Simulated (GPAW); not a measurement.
# Which band structure is which?

BeS and BeSe in one structure type (F4̄3m), both from an LDA calculation by GPAW. They differ in one element alone, S and Se, which stand in one column of the periodic table. Each panel has its zero at its own valence-band top.

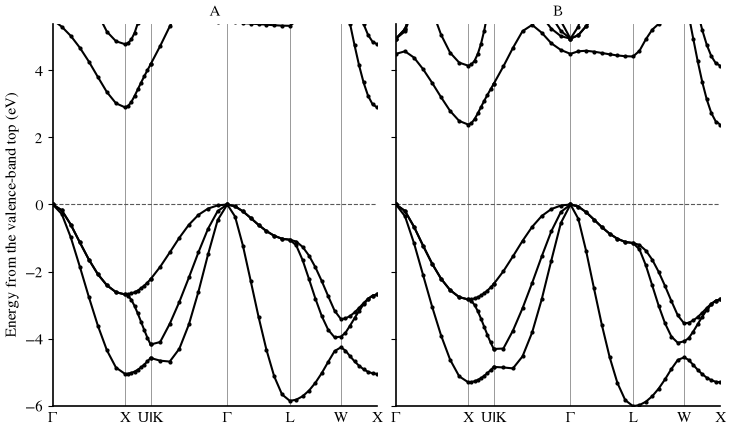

**Which panel shows which compound? The gap falls down the column in these runs.**

A is BeS and B is BeSe.

| compound | a (Å) | gap on the path (eV) | kind | valence top | conduction bottom |
| --- | --- | --- | --- | --- | --- |
| BeS | 4.85 | 2.90 | indirect | Γ | X |
| BeSe | 5.07 | 2.38 | indirect | Γ | X |

Both gaps are indirect on this path. Spin–orbit coupling is left out, which matters most for the heaviest of them.

Wall times in the study that this comes from, which may hold more runs than are used here (GPAW, LDA, 2 atoms, cutoff 600 eV), on shared hosts:

| run | formula | k-mesh | hardware | wall time |
| --- | --- | --- | --- | --- |
| SCF | BeS | 8×8×8 | 4 MPI ranks of Arm Neoverse V2 | 3 s |
| bands | BeS | – | 4 MPI ranks of Arm Neoverse V2 | 3.3 s |
| SCF | BeSe | 8×8×8 | 4 MPI ranks of Arm Neoverse V1 | 4.8 s |
| bands | BeSe | – | 4 MPI ranks of Arm Neoverse V1 | 6 s |

Each time is that of one step. Some steps read the files of earlier runs, which need not all be listed here.
